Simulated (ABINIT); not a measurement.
# BAs, AlAs and GaAs: how the bands change down the column

BAs, AlAs and GaAs in one structure type (F4̄3m), each calculated in ABINIT with the PBE functional. They differ in one element alone, B, Al and Ga, which stand in one column of the periodic table. Each panel has its zero at its own valence-band top.

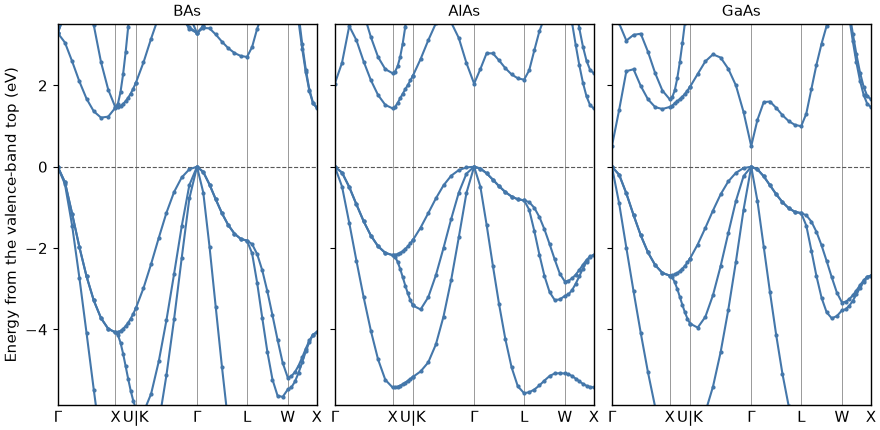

| compound | a (Å) | gap on the path (eV) | kind | valence top | conduction bottom |
| --- | --- | --- | --- | --- | --- |
| BAs | 4.78 | 1.21 | indirect | Γ | between X and Γ (about 25 % of the way from X) |
| AlAs | 5.66 | 1.44 | indirect | Γ | X |
| GaAs | 5.65 | 0.51 | direct | Γ | Γ |

The gap doesn't follow the column: BAs has 1.21 eV, AlAs has 1.44 eV and GaAs has 0.51 eV. BAs is indirect, AlAs is indirect and GaAs is direct. Spin–orbit coupling is left out, which matters most for the heaviest of them.

Measured cost of this study's runs, whether or not they are used above (ABINIT, PBE, 2 atoms), on shared hosts:

| run | formula | k-mesh | cutoff | hardware | wall time |
| --- | --- | --- | --- | --- | --- |
| SCF | BAs | 8×8×8 | 44 Ha | 8 MPI ranks of Arm Neoverse V2 | 7.3 s |
| bands | BAs | – | 44 Ha | 8 MPI ranks of Arm Neoverse V2 | 6.2 s |
| SCF | AlAs | 6×6×6 | 44 Ha | 8 MPI ranks of Arm Neoverse V1 | 9 s |
| bands | AlAs | – | 44 Ha | 8 MPI ranks of Arm Neoverse V1 | 14 s |
| SCF | GaAs | 6×6×6 | 45 Ha | 4 MPI ranks of Arm Neoverse V2 | 20 s |
| bands | GaAs | – | 45 Ha | 4 MPI ranks of Arm Neoverse V2 | 23 s |

Each time is that of one step. Some steps read the files of earlier runs, which need not all be listed here.
